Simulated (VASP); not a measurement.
# Neighbours in BAs, shell by shell

BAs in the cubic space group F4̄3m; a = 4.742 Å. Cell and atoms were relaxed with PBEsol with D3(BJ) dispersion in VASP.

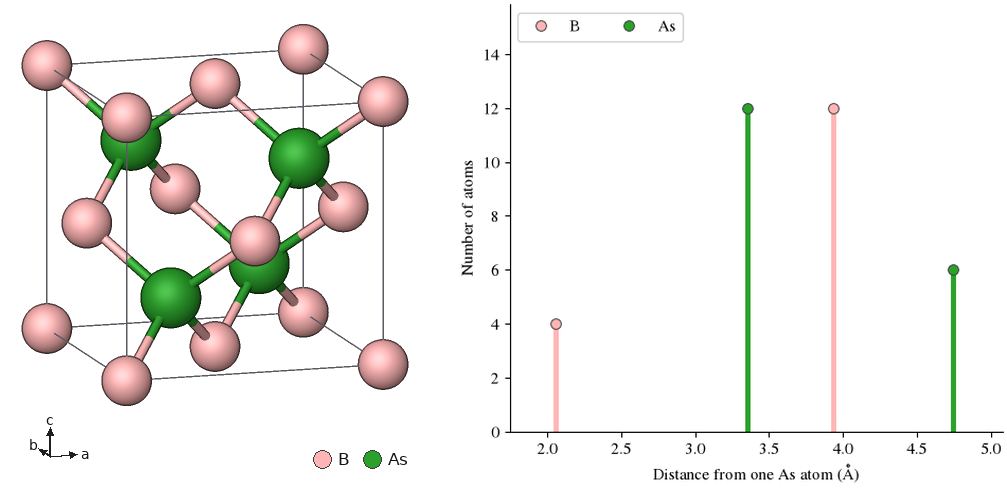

Counting outward from one As, the atoms come in shells: 4 B at 2.05 Å, 12 As at 3.35 Å, 12 B at 3.93 Å and 6 As at 4.74 Å. These are the distances at which a pair distribution function of the crystal peaks. The nearest other As atoms lie 3.35 Å away, 1.63 times as far as the first shell.

| distance (Å) | element | atoms |
| --- | --- | --- |
| 2.053 | B | 4 |
| 3.353 | As | 12 |
| 3.932 | B | 12 |
| 4.742 | As | 6 |

The run (VASP, cell relaxation, PBEsol+D3(BJ), BAs, 2 atoms, k-mesh 8×8×8, cutoff 450 eV) took 5.8 s on 4 MPI ranks of AMD EPYC 7R43 (Zen 3), shared host.
